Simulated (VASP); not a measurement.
Geometry relaxation, with input and output: Se (part 1 of 3)

The run: geometry relaxation of Se (1 atom in the cell). Method and program: Kohn-Sham DFT of a periodic cell, PBEsol, VASP PAW PBE potentials, recommended, no spin polarisation (VASP 6.6.1).

The structure derives from an entry of the Crystallography Open Database.

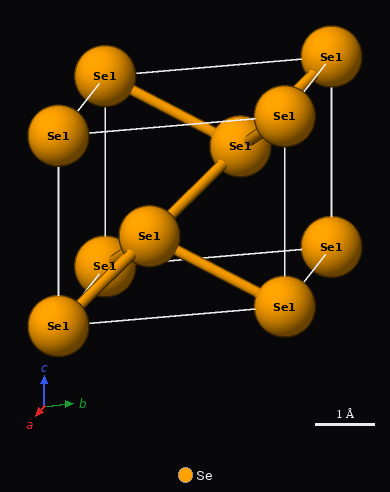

Figure 1. The input geometry (ball-and-stick view of the cell 3 times as large as that of the calculation, set on its symmetry axes, seen slightly off an axis; atoms are numbered from 1 in the order of the input). Near neighbours in the crystal (not all of them lie inside the picture): Se has 6 Se at 2.61 Å.

**INCAR**
```
SYSTEM = Se
PREC     = Accurate       ! precision mode
ENCUT    = 350            ! plane-wave cutoff, eV
EDIFF    = 1E-7           ! SCF threshold, eV
ISMEAR   = 0              ! smearing method
SIGMA    = 0.1            ! smearing width, eV
LREAL    = .FALSE.        ! projectors in reciprocal space
LASPH    = .TRUE.         ! aspherical terms in the spheres
NELM     = 100            ! most SCF steps
ALGO     = Fast           ! electronic algorithm
ISIF     = 3              ! what is computed and relaxed
LWAVE    = .FALSE.        ! write WAVECAR
LCHARG   = .FALSE.        ! write CHGCAR
GGA      = PS             ! functional
IBRION   = 2              ! ionic algorithm
NSW      = 80             ! ionic steps
EDIFFG   = -0.002         ! ionic threshold
PSTRESS  = 0.001
```

**KPOINTS**
```
Automatic mesh
0
G
  21 21 21
  0 0 0
```

**POSCAR**
```
Se                                      
1.0
    2.0375606376      1.1763901498      1.1189698491
   -2.0375606376      1.1763901498      1.1189698491
    0.0000000000     -2.3527802995      1.1189698491
  Se            
     1
Direct
     0.0000000000000000    0.0000000000000000    0.0000000000000000
```

Command:
```bash
cat potpaw_PBE.64/Se/POTCAR > POTCAR
mpirun -np 1 vasp_std > vasp.out
```

**OSZICAR**
```
N       E                     dE             d eps       ncg     rms          rms(c)
DAV:   1     0.580753708598E+01    0.58075E+01   -0.24476E+03 12964   0.544E+02
DAV:   2    -0.323753183753E+01   -0.90451E+01   -0.85983E+01 17332   0.676E+01
DAV:   3    -0.333725770989E+01   -0.99726E-01   -0.99310E-01 14329   0.782E+00
DAV:   4    -0.333732915452E+01   -0.71445E-04   -0.71444E-04 19215   0.237E-01
DAV:   5    -0.333732918610E+01   -0.31585E-07   -0.30368E-07 14644   0.294E-03    0.595E+00
RMM:   6    -0.333455551139E+01    0.27737E-02   -0.54873E-04 12474   0.221E-01    0.358E+00
RMM:   7    -0.333325852440E+01    0.12970E-02   -0.12610E-03 12474   0.356E-01    0.347E-02
RMM:   8    -0.333324545618E+01    0.13068E-04   -0.53589E-05 12474   0.805E-02    0.951E-03
RMM:   9    -0.333324534549E+01    0.11068E-06   -0.29894E-06 12474   0.208E-02    0.358E-03
RMM:  10    -0.333324534560E+01   -0.10431E-09   -0.17980E-07 10075   0.474E-03
   1 F= -.33332353E+01 E0= -.33319355E+01  d E =-.333324E+01
       N       E                     dE             d eps       ncg     rms          rms(c)
DAV:   1    -0.570303040143E+01   -0.23698E+01   -0.59489E+01 12614   0.430E+01    0.651E+00
RMM:   2    -0.403962024170E+01    0.16634E+01   -0.13309E+00 12474   0.866E+00    0.397E+00
RMM:   3    -0.347123846152E+01    0.56838E+00   -0.14781E+00 12474   0.840E+00    0.185E+00
RMM:   4    -0.347762799707E+01   -0.63895E-02   -0.61558E-02 12474   0.236E+00    0.517E-01
RMM:   5    -0.347838833575E+01   -0.76034E-03   -0.78133E-03 12474   0.761E-01    0.188E-01
RMM:   6    -0.347845994387E+01   -0.71608E-04   -0.74424E-04 12474   0.245E-01    0.731E-02
RMM:   7    -0.347846515092E+01   -0.52070E-05   -0.86311E-05 12474   0.882E-02    0.314E-02
RMM:   8    -0.347846540948E+01   -0.25856E-06   -0.12001E-05 12474   0.305E-02    0.696E-03
RMM:   9    -0.347846528048E+01    0.12899E-06   -0.21156E-06 11933   0.118E-02    0.171E-03
RMM:  10    -0.347846529406E+01   -0.13573E-07   -0.40927E-07 10009   0.501E-03
   2 F= -.34784502E+01 E0= -.34768186E+01  d E =-.145215E+00
       N       E                     dE             d eps       ncg     rms          rms(c)
DAV:   1    -0.415184398541E+01   -0.67338E+00   -0.15385E+01 12551   0.268E+01    0.428E+00
RMM:   2    -0.377066505302E+01    0.38118E+00   -0.23291E-01 12474   0.360E+00    0.195E+00
RMM:   3    -0.363553243420E+01    0.13513E+00   -0.31197E-01 12474   0.398E+00    0.591E-01
RMM:   4    -0.363738517508E+01   -0.18527E-02   -0.13384E-02 12474   0.114E+00    0.334E-01
RMM:   5    -0.363759503639E+01   -0.20986E-03   -0.11524E-03 12474   0.310E-01    0.114E-01
RMM:   6    -0.363757349811E+01    0.21538E-04   -0.21050E-04 12474   0.116E-01    0.110E-01
RMM:   7    -0.363756862513E+01    0.48730E-05   -0.17646E-05 12474   0.381E-02    0.901E-03
RMM:   8    -0.363756893035E+01   -0.30522E-06   -0.29006E-06 12474   0.135E-02    0.237E-02
RMM:   9    -0.363756852141E+01    0.40894E-06   -0.27837E-07 10567   0.489E-03    0.286E-03
RMM:  10    -0.363756853297E+01   -0.11564E-07   -0.23709E-08  8736   0.148E-03
   3 F= -.36375560E+01 E0= -.36358610E+01  d E =-.304321E+00
       N       E                     dE             d eps       ncg     rms          rms(c)
DAV:   1    -0.363785944746E+01   -0.29093E-03   -0.76350E-03 16044   0.567E-01    0.858E-02
RMM:   2    -0.363766656517E+01    0.19288E-03   -0.12463E-04 12474   0.863E-02    0.458E-02
RMM:   3    -0.363759914006E+01    0.67425E-04   -0.16477E-04 12474   0.922E-02    0.108E-02
RMM:   4    -0.363759995000E+01   -0.80994E-06   -0.64533E-06 12474   0.251E-02    0.673E-03
RMM:   5    -0.363760000473E+01   -0.54728E-07   -0.81725E-07 12201   0.765E-03
   4 F= -.36375875E+01 E0= -.36358899E+01  d E =-.304352E+00
       N       E                     dE             d eps       ncg     rms          rms(c)
DAV:   1    -0.369910120646E+01   -0.61501E-01   -0.22010E+00 13153   0.900E+00    0.779E-01
RMM:   2    -0.368460999923E+01    0.14491E-01   -0.31211E-02 12474   0.162E+00    0.417E-01
RMM:   3    -0.367765712709E+01    0.69529E-02   -0.10404E-02 12474   0.802E-01    0.678E-02
RMM:   4    -0.367773328834E+01   -0.76161E-04   -0.62698E-04 12474   0.262E-01    0.592E-02
RMM:   5    -0.367775095034E+01   -0.17662E-04   -0.48690E-05 12474   0.730E-02    0.831E-03
RMM:   6    -0.367775221120E+01   -0.12609E-05   -0.47558E-06 12474   0.229E-02    0.872E-03
RMM:   7    -0.367775201004E+01    0.20116E-06   -0.16186E-06 12474   0.108E-02    0.276E-03
RMM:   8    -0.367775198039E+01    0.29650E-07   -0.16721E-07  9712   0.392E-03
   5 F= -.36777393E+01 E0= -.36763886E+01  d E =-.401518E-01
       N       E                     dE             d eps       ncg     rms          rms(c)
DAV:   1    -0.382200616376E+01   -0.14425E+00   -0.11425E+01 13181   0.202E+01    0.173E+00
RMM:   2    -0.376076624974E+01    0.61240E-01   -0.15354E-01 12474   0.363E+00    0.946E-01
RMM:   3    -0.373007329949E+01    0.30693E-01   -0.48711E-02 12474   0.174E+00    0.149E-01
RMM:   4    -0.373043541149E+01   -0.36211E-03   -0.29030E-03 12474   0.556E-01    0.127E-01
RMM:   5    -0.373053592098E+01   -0.10051E-03   -0.23548E-04 12474   0.161E-01    0.252E-02
RMM:   6    -0.373055164025E+01   -0.15719E-04   -0.29339E-05 12474   0.554E-02    0.199E-02
RMM:   7    -0.373055108899E+01    0.55126E-06   -0.52798E-06 12474   0.213E-02    0.640E-03
RMM:   8    -0.373055107003E+01    0.18963E-07   -0.10168E-06 12473   0.931E-03    0.442E-03
RMM:   9    -0.373055107948E+01   -0.94503E-08   -0.92513E-08  9407   0.290E-03
   6 F= -.37305380E+01 E0= -.37294507E+01  d E =-.929505E-01
       N       E                     dE             d eps       ncg     rms          rms(c)
DAV:   1    -0.390326317017E+01   -0.17271E+00   -0.34475E+01 14903   0.350E+01    0.282E+00
RMM:   2    -0.379870768335E+01    0.10456E+00   -0.39431E-01 12474   0.573E+00    0.161E+00
RMM:   3    -0.374247963722E+01    0.56228E-01   -0.93486E-02 12474   0.255E+00    0.201E-01
RMM:   4    -0.374316388071E+01   -0.68424E-03   -0.53334E-03 12474   0.764E-01    0.162E-01
RMM:   5    -0.374344029188E+01   -0.27641E-03   -0.73260E-04 12474   0.273E-01    0.548E-02
RMM:   6    -0.374341564843E+01    0.24643E-04   -0.10055E-04 12474   0.917E-02    0.144E-02
RMM:   7    -0.374341680993E+01   -0.11615E-05   -0.11934E-05 12474   0.346E-02    0.542E-03
RMM:   8    -0.374341689744E+01   -0.87513E-07   -0.25380E-06 12474   0.140E-02    0.142E-03
RMM:   9    -0.374341691637E+01   -0.18933E-07   -0.26966E-07 10422   0.511E-03
   7 F= -.37434035E+01 E0= -.37423699E+01  d E =-.105816E+00
       N       E                     dE             d eps       ncg     rms          rms(c)
DAV:   1    -0.376180142401E+01   -0.18385E-01   -0.46829E+00 13671   0.131E+01    0.102E+00
RMM:   2    -0.375460019893E+01    0.72012E-02   -0.56533E-02 12474   0.215E+00    0.587E-01
RMM:   3    -0.374879647896E+01    0.58037E-02   -0.92985E-03 12474   0.845E-01    0.556E-02
RMM:   4    -0.374886634433E+01   -0.69865E-04   -0.57501E-04 12474   0.255E-01    0.431E-02
RMM:   5    -0.374889225893E+01   -0.25915E-04   -0.71683E-05 12474   0.898E-02    0.145E-02
RMM:   6    -0.374889272202E+01   -0.46309E-06   -0.11217E-05 12474   0.312E-02    0.222E-03
RMM:   7    -0.374889283653E+01   -0.11451E-06   -0.11909E-06 12386   0.113E-02    0.945E-04
RMM:   8    -0.374889286949E+01   -0.32966E-07   -0.16973E-07  9940   0.403E-03
   8 F= -.37488796E+01 E0= -.37477879E+01  d E =-.111292E+00
       N       E                     dE             d eps       ncg     rms          rms(c)
DAV:   1    -0.374958989582E+01   -0.69706E-03   -0.18540E-01 14140   0.260E+00    0.206E-01
RMM:   2    -0.374919186775E+01    0.39803E-03   -0.21531E-03 12474   0.422E-01    0.117E-01
RMM:   3    -0.374894105978E+01    0.25081E-03   -0.41613E-04 12474   0.176E-01    0.124E-02
RMM:   4    -0.374894377386E+01   -0.27141E-05   -0.25130E-05 12474   0.529E-02    0.129E-02
RMM:   5    -0.374894400417E+01   -0.23031E-06   -0.36013E-06 12474   0.183E-02    0.165E-02
RMM:   6    -0.374894540795E+01   -0.14038E-05   -0.36234E-06 12474   0.166E-02    0.631E-03
RMM:   7    -0.374894548752E+01   -0.79568E-07   -0.22022E-07 10905   0.449E-03
   9 F= -.37489322E+01 E0= -.37478841E+01  d E =-.111345E+00
       N       E                     dE             d eps       ncg     rms          rms(c)
DAV:   1    -0.374897162452E+01   -0.26217E-04   -0.60250E-02 14693   0.148E+00    0.118E-01
RMM:   2    -0.374883999920E+01    0.13163E-03   -0.69231E-04 12474   0.238E-01    0.671E-02
RMM:   3    -0.374875730418E+01    0.82695E-04   -0.13351E-04 12474   0.998E-02    0.679E-03
RMM:   4    -0.374875816981E+01   -0.86562E-06   -0.80070E-06 12474   0.299E-02    0.696E-03
RMM:   5    -0.374875822884E+01   -0.59035E-07   -0.10834E-06 12434   0.102E-02    0.847E-03
RMM:   6    -0.374875868280E+01   -0.45396E-06   -0.87856E-07 12469   0.844E-03    0.217E-03
RMM:   7    -0.374875869044E+01   -0.76407E-08   -0.59214E-08  8639   0.233E-03
  10 F= -.37487454E+01 E0= -.37477465E+01  d E =-.111158E+00
       N       E                     dE             d eps       ncg     rms          rms(c)
DAV:   1    -0.375849577560E+01   -0.97371E-02   -0.34775E-01 12768   0.374E+00    0.569E-01
RMM:   2    -0.374966466873E+01    0.88311E-02   -0.62014E-03 12474   0.594E-01    0.320E-01
RMM:   3    -0.374651535261E+01    0.31493E-02   -0.80733E-03 12474   0.628E-01    0.772E-02
RMM:   4    -0.374655408169E+01   -0.38729E-04   -0.35060E-04 12474   0.179E-01    0.439E-02
RMM:   5    -0.374656025186E+01   -0.61702E-05   -0.38537E-05 12474   0.538E-02    0.211E-02
RMM:   6    -0.374656108110E+01   -0.82924E-06   -0.50144E-06 12474   0.198E-02    0.634E-03
RMM:   7    -0.374656100416E+01    0.76936E-07   -0.65913E-07 10927   0.706E-03
  11 F= -.37465473E+01 E0= -.37455400E+01  d E =0.219808E-02
       N       E                     dE             d eps       ncg     rms          rms(c)
DAV:   1    -0.375552969950E+01   -0.89686E-02   -0.18912E-01 12754   0.281E+00    0.435E-01
RMM:   2    -0.375078109971E+01    0.47486E-02   -0.32451E-03 12474   0.430E-01    0.237E-01
RMM:   3    -0.374908355714E+01    0.16975E-02   -0.43017E-03 12474   0.460E-01    0.540E-02
RMM:   4    -0.374910547054E+01   -0.21913E-04   -0.18705E-04 12474   0.131E-01    0.344E-02
RMM:   5    -0.374910824515E+01   -0.27746E-05   -0.21830E-05 12474   0.396E-02    0.212E-02
RMM:   6    -0.374910835596E+01   -0.11081E-06   -0.39150E-06 12474   0.168E-02    0.127E-02
RMM:   7    -0.374910841420E+01   -0.58249E-07   -0.46067E-07 10501   0.592E-03
  12 F= -.37490950E+01 E0= -.37480965E+01  d E =-.349618E-03
       N       E                     dE             d eps       ncg     rms          rms(c)
DAV:   1    -0.374910893786E+01   -0.58190E-06   -0.11298E-05 17171   0.214E-02    0.970E-03
RMM:   2    -0.374910849880E+01    0.43905E-06   -0.33011E-07 12347   0.418E-03    0.564E-03
RMM:   3    -0.374910841100E+01    0.87797E-07   -0.51316E-07 12474   0.502E-03
  13 F= -.37490950E+01 E0= -.37480965E+01  d E =-.349617E-03
       N       E                     dE             d eps       ncg     rms          rms(c)
DAV:   1    -0.374928280433E+01   -0.17431E-03   -0.10842E-02 14469   0.629E-01    0.498E-02
RMM:   2    -0.374926216884E+01    0.20635E-04   -0.12550E-04 12474   0.101E-01    0.283E-02
RMM:   3    -0.374924823596E+01    0.13933E-04   -0.22292E-05 12474   0.414E-02    0.273E-03
RMM:   4    -0.374924839129E+01   -0.15533E-06   -0.13519E-06 12456   0.124E-02    0.256E-03
RMM:   5    -0.374924849955E+01   -0.10825E-06   -0.24514E-07 11300   0.507E-03    0.224E-03
RMM:   6    -0.374924847442E+01    0.25127E-07   -0.64969E-08  8496   0.216E-03
  14 F= -.37492350E+01 E0= -.37482189E+01  d E =-.140062E-03
       N       E                     dE             d eps       ncg     rms          rms(c)
DAV:   1    -0.374974661300E+01   -0.49811E-03   -0.98424E-02 14700   0.190E+00    0.150E-01
RMM:   2    -0.374955680017E+01    0.18981E-03   -0.11304E-03 12474   0.305E-01    0.854E-02
RMM:   3    -0.374942980583E+01    0.12699E-03   -0.20391E-04 12474   0.125E-01    0.826E-03
RMM:   4    -0.374943127019E+01   -0.14644E-05   -0.12397E-05 12474   0.375E-02    0.739E-03
RMM:   5    -0.374943205486E+01   -0.78468E-06   -0.19442E-06 12473   0.146E-02    0.517E-03
RMM:   6    -0.374943199878E+01    0.56081E-07   -0.44865E-07 12299   0.587E-03
  15 F= -.37494186E+01 E0= -.37483428E+01  d E =-.323584E-03
       N       E                     dE             d eps       ncg     rms          rms(c)
DAV:   1    -0.374945746464E+01   -0.25410E-04   -0.53473E-03 16639   0.442E-01    0.352E-02
RMM:   2    -0.374944604920E+01    0.11415E-04   -0.57176E-05 12474   0.690E-02    0.200E-02
RMM:   3    -0.374943893546E+01    0.71137E-05   -0.11406E-05 12474   0.296E-02    0.200E-03
RMM:   4    -0.374943901292E+01   -0.77460E-07   -0.68087E-07 12325   0.884E-03
  16 F= -.37494256E+01 E0= -.37483393E+01  d E =-.330598E-03
       N       E                     dE             d eps       ncg     rms          rms(c)
DAV:   1    -0.374943973316E+01   -0.79770E-06   -0.10240E-04 17192   0.609E-02    0.544E-03
RMM:   2    -0.374943932755E+01    0.40561E-06   -0.11046E-06 12243   0.954E-03    0.304E-03
RMM:   3    -0.374943910087E+01    0.22667E-06   -0.27703E-07 11235   0.451E-03    0.224E-04
RMM:   4    -0.374943910183E+01   -0.95707E-09   -0.17126E-08  6819   0.139E-03
  17 F= -.37494257E+01 E0= -.37483382E+01  d E =-.330686E-03
       N       E                     dE             d eps       ncg     rms          rms(c)
DAV:   1    -0.374946163614E+01   -0.22535E-04   -0.91514E-04 13209   0.193E-01    0.289E-02
RMM:   2    -0.374944012812E+01    0.21508E-04   -0.15629E-05 12474   0.305E-02    0.159E-02
RMM:   3    -0.374943253168E+01    0.75964E-05   -0.20010E-05 12474   0.315E-02    0.373E-03
RMM:   4    -0.374943265575E+01   -0.12406E-06   -0.87337E-07 12474   0.896E-03    0.228E-03
RMM:   5    -0.374943265015E+01    0.56007E-08   -0.10280E-07  8188   0.272E-03
  18 F= -.37494192E+01 E0= -.37483309E+01  d E =0.643238E-05
       N       E                     dE             d eps       ncg     rms          rms(c)
DAV:   1    -0.374945708772E+01   -0.24432E-04   -0.53726E-04 13181   0.148E-01    0.216E-02
RMM:   2    -0.374944434248E+01    0.12745E-04   -0.91440E-06 12474   0.233E-02    0.119E-02
RMM:   3    -0.374943959945E+01    0.47430E-05   -0.11659E-05 12474   0.240E-02    0.285E-03
RMM:   4    -0.374943963834E+01   -0.38890E-07   -0.50915E-07 12298   0.684E-03
  19 F= -.37494262E+01 E0= -.37483385E+01  d E =-.540957E-06
```

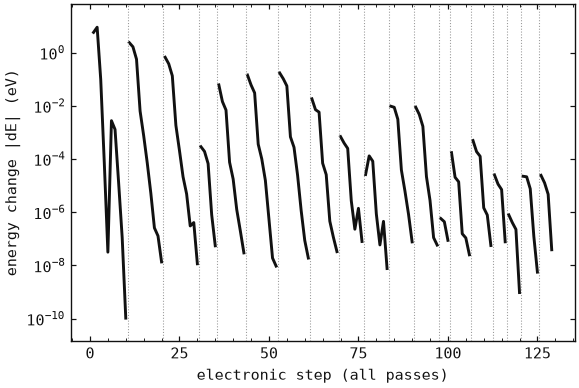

Figure 2. Convergence of the self-consistent field: energy change |dE| against the electronic step. Each stretch between dotted lines is the SCF of one geometry step of a relaxation. The 19 ionic steps take 3 to 10 electronic steps each. The density is held fixed in the first few steps, and dE rises again when its update begins.

**Parts of OUTCAR**
```
SYSTEM = Se
   PREC = Accurate
   ENCUT = 350
   EDIFF = 1E-7
   ISMEAR = 0
   LREAL = .FALSE.
   LASPH = .TRUE.
   NELM = 100
   ISIF = 3
   GGA = PS
   IBRION = 2
   NSW = 80
   EDIFFG = -0.002
   PSTRESS = 0.001

 ion  position               nearest neighbor table
   1  0.000  0.000  0.000-

  LATTYP: Found a trigonal (rhomboedric) cell.
 ALAT       =     2.6053100890
 COS(alpha) =    -0.2232979205

  Lattice vectors:

 A1 = (   2.0375606376,   1.1763901498,   1.1189698491)
 A2 = (  -2.0375606376,   1.1763901498,   1.1189698491)
 A3 = (   0.0000000000,  -2.3527802995,   1.1189698491)

Analysis of symmetry for initial positions (statically):
=====================================================================
 Subroutine PRICEL returns:
 Original cell was already a primitive cell.

 Routine SETGRP: Setting up the symmetry group for a
 trigonal (rhombohedral) supercell.

 Subroutine GETGRP returns: Found 12 space group operations
 (whereof 12 operations were pure point group operations)
 out of a pool of 12 trial point group operations.

The static configuration has the point symmetry D_3d.

Analysis of symmetry for dynamics (positions and initial velocities):
=====================================================================
 Subroutine PRICEL returns:
 Original cell was already a primitive cell.
```

The PBEsol cell relaxation behind this took 1.7 min on one MPI rank of Intel Xeon 6975P-C (Granite Rapids). The host was shared, so the time is rough.
